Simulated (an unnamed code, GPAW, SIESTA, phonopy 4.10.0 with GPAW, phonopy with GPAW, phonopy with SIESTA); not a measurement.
# GaP (F-43m): zone-centre modes from displaced atoms

Is this structure of GaP (F-43m) stable at the zone centre, and do the programs agree?

Method: DFT LDA, scalar-relativistic, plane waves, GPAW PAW setups (first level), in GPAW 26.7.0.

### 1. Set-up

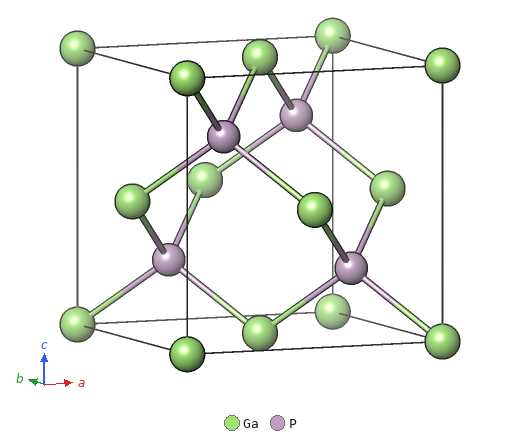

The starting structure, seen slightly off an axis (gallium green, phosphorus pink). This picture shows the conventional cell, with its axes. Bonds to atoms that aren't drawn are left out. Some periodic images of atoms are drawn too.

### 2. A probe with smearing

A cheap run with smearing and empty bands tells whether the crystal has a gap, which sets the smearing width and the k meshes later on.

This step: DFT LDA, scalar-relativistic, plane waves, PAW (unnamed code).

Input file input.yaml:

```yaml
crystal:
  lattice:
    - [0.0, 2.72525, 2.72525]
    - [2.72525, 0.0, 2.72525]
    - [2.72525, 2.72525, 0.0]
  atoms:
    - { symbol: Ga, position: [0.0, 0.0, 0.0] }
    - { symbol: P, position: [0.25, 0.25, 0.25] }
kpoints:
  mp_grid: { grid: [6, 6, 6] }
hamiltonian:
  xc: lda
scf:
  occupations: { method: gaussian, width: 0.1 }
output:
  forces: true
  stress: true
  eigenvalues: true
```

On the command line:

```console
dft run input.yaml --threads 4 --pin off --max-ram 9216MiB --backend cpu --events-out ev --progress --plain --runs-dir out
```

Numbers of over 12 decimals in the logs are rounded to 6 here.

Log:

```text
Engine: dft, x86_64-unknown-linux-gnu
Pseudopotentials: kind: paw
Pseudopotential: Ga, paw, valence charge 13, recommended cutoff 420 eV (normal), Ga.paw
Pseudopotential: P, paw, valence charge 5, recommended cutoff 420 eV (normal), P.paw
Functional definition: SPW92
  exchange = slater_x
  correlation = pw_c
Crystal: 2 atoms, lattice volume = 40.481 Å³
Basis set: ecut = 420 eV, 749 PW (Γ)
Bands: 13, of which v1, the nominal top of the filled ones, is band 9 counted from 1 (8 counted from 0)
Symmetry: 24 space group operations
Space group: F-43m (ITA 216), of the structure as read, at distance tolerance 3.4e-5 Å
k-points: 16 of 216 (time reversal used)
Non-local potential: Ga, projectors of the file, l = 0: 2, l = 1: 2, l = 2: 3, l = 3: 1
Non-local potential: P, projectors of the file, l = 0: 2, l = 1: 2, l = 2: 2
PAW form: soft (Blöchl's): semilocal exchange-correlation on the pseudo side does not see the compensation charge
[...]
E_ewald      = -1312.644944
  E_core_change = 1.845831  (= ΣΔE_core)
  E_smearing   = -0.000000  (= −TS)
  E_closure    = 0.000000  (closes the sum)
  Σ components = -4433.738545   (vs F -4433.738545, Δ=0.00e0)
--- Forces (eV/Å), atoms counted from 1 ---
  atom   1  Ga     0.00000000    -0.00000000     0.00000000
  atom   2  P     -0.00000000     0.00000000     0.00000000
  max |Σ_I F_I| component: 9.25e-17 eV/Å
--- Stress (GPa, compression-positive) ---
       -2.730405       0.000000      -0.000000
       -0.000000      -2.730405       0.000000
        0.000000       0.000000      -2.730405
  P = ⅓ Tr σ = -2.7304 GPa (-27.304 kbar)
--- Band table (eV; the first three rows and the last of 16) ---
  k-point 0: bands = [... 5 lower, -5.6732, 6.8480, 6.8480, 6.8480, 8.4543, 10.6292, 10.6292, 10.6292]
  k-point 1: bands = [... 5 lower, -5.3172, 4.4042, 6.4703, 6.4703, 9.0909, 11.1818, 11.1818, 11.7258]
  k-point 2: bands = [... 5 lower, -4.3650, 1.5694, 5.9296, 5.9296, 8.5719, 11.5617, 11.5617, 14.2503]
  k-point 15: bands = [... 5 lower, -2.6005, 0.1418, 3.4274, 3.5340, 10.1911, 10.3705, 14.2598, 14.2846]
[key lines of the parts left out:]
SCF converged after 6 iterations
Free energy (F): -4433.738545 eV
Fermi energy:    7.591949 eV
```

Elapsed: 0.35 s, on 4 threads of Intel Xeon Platinum 8559C (Emerald Rapids), shared host; peak memory 0.34 GiB.

Worked out from the results:

```yaml
pressure: -2.730 GPa
gap_on_the_k_mesh: 1.491 eV
volume_per_atom: 20.24 Å³
```

A gap of 1.5 eV opens on this mesh, so the crystal is taken as an insulator; the start stands at -2.7 GPa.

### 3. The level's own cell, GPAW LDA

A level has its own equilibrium cell, which is sought here; levels that aren't relaxed below take the first one's cell. Plane waves don't move with the atoms and converge with the cutoff; the PAW setups add fixed atomic parts.

This step: DFT LDA, scalar-relativistic, plane waves, GPAW PAW setups (GPAW 26.7.0).

Input file relax.py:

```python
import os
import numpy as np
from ase.io import read, write
from gpaw import GPAW, PW, FermiDirac
from ase.constraints import FixSymmetry
from ase.optimize import BFGS
from ase.filters import FrechetCellFilter

def calculator(label):
    return GPAW(mode=PW(650), xc='LDA', kpts={'size': (8, 8, 8), 'gamma': True}, occupations=FermiDirac(0.01),
                convergence={'forces': 1e-4, 'density': 1e-7}, maxiter=200, txt=label + '.txt')

atoms = read('POSCAR')
atoms.set_constraint(FixSymmetry(atoms, symprec=1e-3))
atoms.calc = calculator('relax')
opt = BFGS(FrechetCellFilter(atoms), trajectory='relax.traj')
if not opt.run(fmax=0.002, steps=80):
    raise RuntimeError('relaxation not converged')
print('cell', atoms.cell.cellpar().round(4), 'volume per atom', round(atoms.get_volume() / len(atoms), 4))
```

Input file POSCAR:

```
Ga P 
 1.0000000000000000
     0.0000000000000000    2.7252500000000000    2.7252500000000000
     2.7252500000000000    0.0000000000000000    2.7252500000000000
     2.7252500000000000    2.7252500000000000    0.0000000000000000
 Ga  P  
   1   1
Direct
  0.0000000000000000  0.0000000000000000 -0.0000000000000000
  0.2500000000000000  0.2500000000000000  0.2500000000000000
```

On the command line:

```console
mpirun -n 4 gpaw python relax.py
```

Log:

```text
[clock times left out]
Step          Energy          fmax
BFGS:    0      -10.362397        0.096960
BFGS:    1      -10.362741        0.073381
BFGS:    2      -10.363181        0.000830
cell [ 3.8431  3.8431  3.8431 60.     60.     60.    ] volume per atom 20.0682
cell [ 3.8431  3.8431  3.8431 60.     60.     60.    ] volume per atom 20.0682
cell [ 3.8431  3.8431  3.8431 60.     60.     60.    ] volume per atom 20.0682
cell [ 3.8431  3.8431  3.8431 60.     60.     60.    ] volume per atom 20.0682
```

Step by step:

```
step  energy less that of the first step (eV)  volume (Å³)
   1                                   0.0000        40.48
   2                                  -0.0003        40.40
   3                                  -0.0008        40.14
```

```
conventional cell, symmetrised  before  after  change
                         a (Å)   5.451  5.435  -0.3 %
                         b (Å)   5.451  5.435  -0.3 %
                         c (Å)   5.451  5.435  -0.3 %
              volume (Å³/atom)   20.24  20.07  -0.9 %
```

The relaxed structure:

```cif
data_structure
_symmetry_space_group_name_H-M 'P 1'
_symmetry_Int_Tables_number 1
_cell_length_a 3.8431
_cell_length_b 3.8431
_cell_length_c 3.8431
_cell_angle_alpha 60.000
_cell_angle_beta 60.000
_cell_angle_gamma 60.000
_cell_volume 40.14
loop_
_atom_site_label
_atom_site_type_symbol
_atom_site_fract_x
_atom_site_fract_y
_atom_site_fract_z
_atom_site_occupancy
Ga1 Ga 0.00000 0.00000 0.00000 1
P2 P 0.25000 0.25000 0.25000 1
```

Worked out from the results:

```yaml
volume_per_atom: 20.07 Å³
```

The cutoff is raised for this step, since the stress converges more slowly than the forces and a low one would shrink the cell.

### 4. Displaced cells, GPAW LDA (own cell)

At the zone centre all cells move alike, so single atoms of the unit cell are moved, by 0.02 Å along the few directions that symmetry leaves unlike.

Input file forces.py:

```python
import os
import numpy as np
from ase.io import read, write
from gpaw import GPAW, PW, FermiDirac
from glob import glob
from ase.parallel import parprint, world

def calculator(label):
    return GPAW(mode=PW(600), xc='LDA', kpts={'size': (8, 8, 8), 'gamma': True}, occupations=FermiDirac(0.01),
                convergence={'forces': 1e-4, 'density': 1e-7}, maxiter=200, txt=label + '.txt')

forces = []
for name in sorted(glob('POSCAR-*')):
    atoms = read(name, format='vasp')
    atoms.calc = calculator(name.replace('POSCAR', 'disp'))
    forces.append(atoms.get_forces())
    parprint(name, 'energy', round(atoms.get_potential_energy(), 6), 'eV  largest force', round(float(abs(forces[-1]).max()), 5), 'eV/A', flush=True)
if world.rank == 0:
    np.save('forces.npy', np.array(forces))
```

Input file POSCAR:

```
Ga P 
 1.0000000000000000
     0.0000000000000000    2.7174997999999988    2.7174997999999997
     2.7174997999999992    0.0000000000000000    2.7174997999999997
     2.7174997999999992    2.7174997999999988    0.0000000000000000
 Ga  P  
   1   1
Direct
  0.0000000000000000 -0.0000000000000000  0.0000000000000000
  0.2500000000000000  0.2500000000000001  0.2500000000000000
```

Input file displace.py:

```python
import phonopy
from phonopy.interface.calculator import read_crystal_structure, write_supercells_with_displacements

cell, info = read_crystal_structure('POSCAR', interface_mode='vasp')
ph = phonopy.Phonopy(cell, supercell_matrix=[1, 1, 1], primitive_matrix='P')
ph.generate_displacements(distance=0.02)
write_supercells_with_displacements('vasp', ph.supercell, ph.supercells_with_displacements)
ph.save('phonopy_disp.yaml')
print(len(ph.supercells_with_displacements), 'displaced supercells of', len(ph.supercell), 'atoms')
```

On the command line:

```console
python displace.py
mpirun -n 4 gpaw python forces.py
```

Log:

```text
POSCAR-001 energy -10.360459 eV  largest force 0.15522 eV/A
POSCAR-002 energy -10.360459 eV  largest force 0.15522 eV/A
```

Numbers from this step:

```
net force left over, by displaced cell : 0, 0 eV/Å
```

The largest force component is 0.16 eV/Å.

### 5. Force constants by phonopy, GPAW LDA (own cell)

Forces over shifts give the constants, symmetry fills in the rest, and the drift of the forces is removed so that the acoustic modes vanish at Γ.

Input file phonons.py:

```python
import numpy as np
import phonopy

ph = phonopy.load('phonopy_disp.yaml', produce_fc=False, is_nac=False)
f = np.load('forces.npy')
ph.forces = f - f.mean(axis=1, keepdims=True)
ph.produce_force_constants()
ph.symmetrize_force_constants()
ph.run_qpoints([[0, 0, 0]])
print('THz', np.round(ph.qpoints.frequencies[0], 3))
ph.set_irreps([0, 0, 0], degeneracy_tolerance=0.05)
ph.show_irreps()
```

On the command line:

```console
python phonons.py
```

Log:

```text
THz [-0.     0.     0.    11.184 11.184 11.184]

-------------------------------
  Irreducible representations
-------------------------------
q-point: [0. 0. 0.]
Point group: -43m
Point group at q-point: -43m

Original rotation matrices:

     1         2         3         4         5         6
 --------  --------  --------  --------  --------  --------
  1  0  0   0  1  0   0  0  1  -1 -1 -1  -1 -1 -1   1  0  0
  0  1  0   0  0  1  -1 -1 -1   1  0  0   0  0  1  -1 -1 -1
  0  0  1  -1 -1 -1   1  0  0   0  1  0   0  1  0   0  0  1

     7         8         9        10        11        12
 --------  --------  --------  --------  --------  --------
  0  1  0   0  0  1  -1 -1 -1   1  0  0   0  1  0   0  0  1
  1  0  0   0  1  0   1  0  0   0  1  0   0  0  1  -1 -1 -1
 -1 -1 -1   1  0  0   0  0  1  -1 -1 -1   1  0  0   0  1  0

    13        14        15        16        17        18
 --------  --------  --------  --------  --------  --------
  1  0  0   0  1  0   0  0  1  -1 -1 -1   0  1  0   0  0  1
 -1 -1 -1   1  0  0   0  1  0   0  0  1  -1 -1 -1   1  0  0
  0  1  0   0  0  1  -1 -1 -1   1  0  0   0  0  1  -1 -1 -1

    19        20        21        22        23        24
 --------  --------  --------  --------  --------  --------
 -1 -1 -1   1  0  0   0  0  1  -1 -1 -1   1  0  0   0  1  0
  0  1  0   0  0  1   1  0  0   0  1  0   0  0  1  -1 -1 -1
  1  0  0   0  1  0   0  1  0   0  0  1  -1 -1 -1   1  0  0

Transformation matrix:

 0.000  0.500  0.500
-0.500 -0.500  0.000
 0.500  0.000  0.500

Rotation matrices after transformation matrix:

     E        S4        C2        S4        C2        sgd
 --------  --------  --------  --------  --------  --------
  1  0  0   0  1  0  -1  0  0   0 -1  0   1  0  0   0  1  0
  0  1  0  -1  0  0   0 -1  0   1  0  0   0 -1  0   1  0  0
  0  0  1   0  0 -1   0  0  1   0  0 -1   0  0 -1   0  0  1

    C2        sgd       C3        sgd       C3        S4
 --------  --------  --------  --------  --------  --------
 -1  0  0   0 -1  0   0  0  1   0  0 -1   0  0  1   0  0 -1
  0  1  0  -1  0  0   1  0  0   0  1  0  -1  0  0   0 -1  0
  0  0 -1   0  0  1   0  1  0  -1  0  0   0 -1  0   1  0  0

    C3        sgd       C3        S4        C3        S4
 --------  --------  --------  --------  --------  --------
  0  0 -1   0  0  1   0  0 -1   0  0  1   0  1  0  -1  0  0
  1  0  0   0  1  0  -1  0  0   0 -1  0   0  0  1   0  0 -1
  0 -1  0   1  0  0   0  1  0  -1  0  0   1  0  0   0  1  0

    C3        sgd       C3        sgd       C3        S4
 --------  --------  --------  --------  --------  --------
  0 -1  0   1  0  0   0 -1  0   1  0  0   0  1  0  -1  0  0
  0  0  1   0  0 -1   0  0 -1   0  0  1   0  0 -1   0  0  1
 -1  0  0   0 -1  0   1  0  0   0  1  0  -1  0  0   0 -1  0

Character table:

  1 (  -0.000): T2
    ( 3,   0.0) ( 1, 180.0) ( 1, 180.0) ( 1, 180.0) ( 1, 180.0) ( 1,   0.0)
    ( 1, 180.0) ( 1,   0.0) ( 0,   0.0) ( 1,   0.0) ( 0,   0.0) ( 1, 180.0)
    ( 0,   0.0) ( 1,   0.0) ( 0,   0.0) ( 1, 180.0) ( 0,   0.0) ( 1, 180.0)
    ( 0,   0.0) ( 1,   0.0) ( 0,   0.0) ( 1,   0.0) ( 0,   0.0) ( 1, 180.0)

  4 (  11.184): T2
    ( 3,   0.0) ( 1, 180.0) ( 1, 180.0) ( 1, 180.0) ( 1, 180.0) ( 1,   0.0)
    ( 1, 180.0) ( 1,   0.0) ( 0,   0.0) ( 1,   0.0) ( 0,   0.0) ( 1, 180.0)
    ( 0,   0.0) ( 1,   0.0) ( 0,   0.0) ( 1, 180.0) ( 0,   0.0) ( 1, 180.0)
    ( 0,   0.0) ( 1,   0.0) ( 0,   0.0) ( 1,   0.0) ( 0,   0.0) ( 1, 180.0)
```

Numbers from this step:

```
highest optical zone-centre mode (no LO-TO term) : 373.1 cm⁻¹
lowest optical zone-centre mode                  : 373.1 cm⁻¹
```

No LO-TO term; unit eigenvectors of the mass-weighted matrix. The modes at Γ (shares of kinetic energy by element, %):

```
mode  frequency (cm⁻¹)  symmetry  Ga %  P %
   1               0.0        T2    69   31
   2               0.0        T2    69   31
   3               0.0        T2    69   31
   4             373.1        T2    31   69
   5             373.1        T2    31   69
   6             373.1        T2    31   69
```

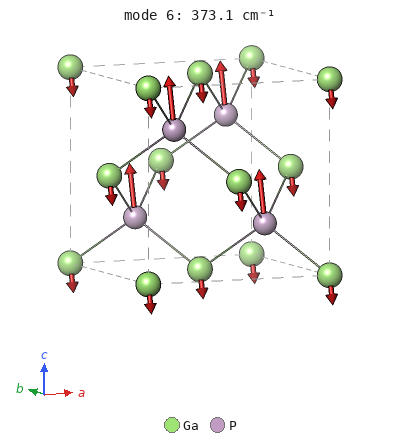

Displacement patterns of mode 6 at Γ; arrows are exaggerated. Bonds to atoms that aren't drawn are left out. Some periodic images of atoms are drawn too.

The lowest optical mode at Γ lies at 373 cm⁻¹.

### 6. The level's own cell, SIESTA LDA DZP

A level has its own equilibrium cell, which is sought here; levels that aren't relaxed below take the first one's cell. Strictly confined atomic orbitals (DZP) keep the basis small; forces then carry an error of the basis and a ripple from the real-space grid.

This step: DFT LDA, numerical atomic orbitals (DZP), PseudoDojo norm-conserving pseudopotentials converted to PSML (SIESTA 5.4.2).

Input file relax.py:

```python
import os
import numpy as np
from ase.io import read, write
from ase.units import Rydberg
from ase.calculators.siesta import Siesta
from ase.calculators.siesta.parameters import Species
from ase.constraints import FixSymmetry
from ase.optimize import BFGS
from ase.filters import FrechetCellFilter

def calculator(label):
    return Siesta(label='siesta', directory=label, command='mpirun -n 4 siesta < PREFIX.fdf > PREFIX.out', xc='PW92', basis_set='DZP',
                  energy_shift=0.005 * Rydberg, mesh_cutoff=800 * Rydberg, spin='non-polarized', pseudo_path=os.path.abspath('pseudo'), symlink_pseudos=True,
                  species=[Species(symbol=e, basis_set='DZP', pseudopotential=e + '.psml') for e in ['Ga', 'P']],
                  fdf_arguments={'kgrid.MonkhorstPack': ['8 0 0 0.0', '0 8 0 0.0', '0 0 8 0.0'], 'SCF.DM.Tolerance': 1e-6, 'MaxSCFIterations': 200, 'SCF.MustConverge': True,
                                 'ElectronicTemperature': '0.01 eV', 'SCF.Mixer.Weight': 0.2, 'SCF.Mixer.History': 8, 'Diag.ParallelOverK': True,
                                 'Grid.CellSampling': ['0.5 0.5 0.0', '0.5 0.0 0.5', '0.0 0.5 0.5']})

atoms = read('POSCAR')
atoms.set_constraint(FixSymmetry(atoms, symprec=1e-3))
atoms.calc = calculator('relax')
opt = BFGS(FrechetCellFilter(atoms), trajectory='relax.traj')
if not opt.run(fmax=0.002, steps=80):
    raise RuntimeError('relaxation not converged')
print('cell', atoms.cell.cellpar().round(4), 'volume per atom', round(atoms.get_volume() / len(atoms), 4))
```

POSCAR is that of step 4.

On the command line:

```console
python relax.py
```

Log:

```text
[clock times left out]
Step          Energy          fmax
BFGS:    0    -2267.313727        0.168314
BFGS:    1    -2267.314802        0.128435
BFGS:    2    -2267.316310        0.000512
cell [ 3.8237  3.8237  3.8237 60.     60.     60.    ] volume per atom 19.765
```

Step by step:

```
step  energy less that of the first step (eV)  largest force (eV/Å)  volume (Å³)
   1                                   0.0000                0.0001        40.14
   2                                  -0.0011                0.0001        39.99
   3                                  -0.0026                0.0004        39.53
```

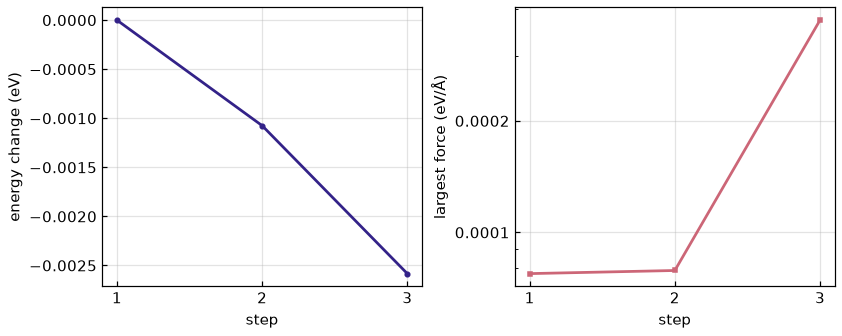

Energy and largest force along the relaxation.

```
conventional cell, symmetrised  before  after  change
                         a (Å)   5.435  5.407  -0.5 %
                         b (Å)   5.435  5.407  -0.5 %
                         c (Å)   5.435  5.407  -0.5 %
              volume (Å³/atom)   20.07  19.77  -1.5 %
```

Final coordinates:

```cif
data_structure
_symmetry_space_group_name_H-M 'P 1'
_symmetry_Int_Tables_number 1
_cell_length_a 3.8237
_cell_length_b 3.8237
_cell_length_c 3.8237
_cell_angle_alpha 60.000
_cell_angle_beta 60.000
_cell_angle_gamma 60.000
_cell_volume 39.53
loop_
_atom_site_label
_atom_site_type_symbol
_atom_site_fract_x
_atom_site_fract_y
_atom_site_fract_z
_atom_site_occupancy
Ga1 Ga 0.00000 0.00000 0.00000 1
P2 P 0.25000 0.25000 0.25000 1
```

Worked out from the results:

| Quantity | Value |
| --- | --- |
| volume per atom | 19.77 Å³ |

Its volume is 1.5 % below that of the first level.

### 7. Forces on displaced atoms, SIESTA LDA DZP (own cell)

Input file forces.py:

```python
import os
import numpy as np
from ase.io import read, write
from ase.units import Rydberg
from ase.calculators.siesta import Siesta
from ase.calculators.siesta.parameters import Species
from glob import glob

def calculator(label):
    return Siesta(label='siesta', directory=label, command='mpirun -n 4 siesta < PREFIX.fdf > PREFIX.out', xc='PW92', basis_set='DZP',
                  energy_shift=0.005 * Rydberg, mesh_cutoff=800 * Rydberg, spin='non-polarized', pseudo_path=os.path.abspath('pseudo'), symlink_pseudos=True,
                  species=[Species(symbol=e, basis_set='DZP', pseudopotential=e + '.psml') for e in ['Ga', 'P']],
                  fdf_arguments={'kgrid.MonkhorstPack': ['8 0 0 0.0', '0 8 0 0.0', '0 0 8 0.0'], 'SCF.DM.Tolerance': 1e-6, 'MaxSCFIterations': 200, 'SCF.MustConverge': True,
                                 'ElectronicTemperature': '0.01 eV', 'SCF.Mixer.Weight': 0.2, 'SCF.Mixer.History': 8, 'Diag.ParallelOverK': True,
                                 'Grid.CellSampling': ['0.5 0.5 0.0', '0.5 0.0 0.5', '0.0 0.5 0.5']})

forces = []
for name in sorted(glob('POSCAR-*')):
    atoms = read(name, format='vasp')
    atoms.calc = calculator(name.replace('POSCAR', 'disp'))
    forces.append(atoms.get_forces())
    print(name, 'energy', round(atoms.get_potential_energy(), 6), 'eV  largest force', round(float(abs(forces[-1]).max()), 5), 'eV/A', flush=True)
np.save('forces.npy', np.array(forces))
```

Input file POSCAR:

```
Ga P 
 1.0000000000000000
     0.0000000000000000    2.7037455000000001    2.7037455000000006
     2.7037455000000006    0.0000000000000000    2.7037455000000006
     2.7037455000000006    2.7037455000000001    0.0000000000000000
 Ga  P  
   1   1
Direct
  0.0000000000000000  0.0000000000000000  0.0000000000000000
  0.2500000000000000  0.2500000000000000  0.2500000000000000
```

displace.py is that of step 4.

On the command line:

```console
python displace.py
python forces.py
```

Log:

```text
POSCAR-001 energy -2267.314126 eV  largest force 0.15445 eV/A
POSCAR-002 energy -2267.314131 eV  largest force 0.15431 eV/A
```

Numbers from this step:

- net force left over, by displaced cell: 2.10e-4, 1.10e-4 eV/Å

The largest force component is 0.15 eV/Å.

(Continued in part 2 of 2.)

[Host names and launcher messages were left out of these logs when they were recorded.]

[Logs are printed without paths, hosts, clocks, repeated set-up lines and the standing remarks that a program may print on its own settings, such as how far it seeks lower states.]

[Hosts, paths, dates, database ids (printed as entryN), source tags and the programs' standing remarks are cut or masked in the printed files.]
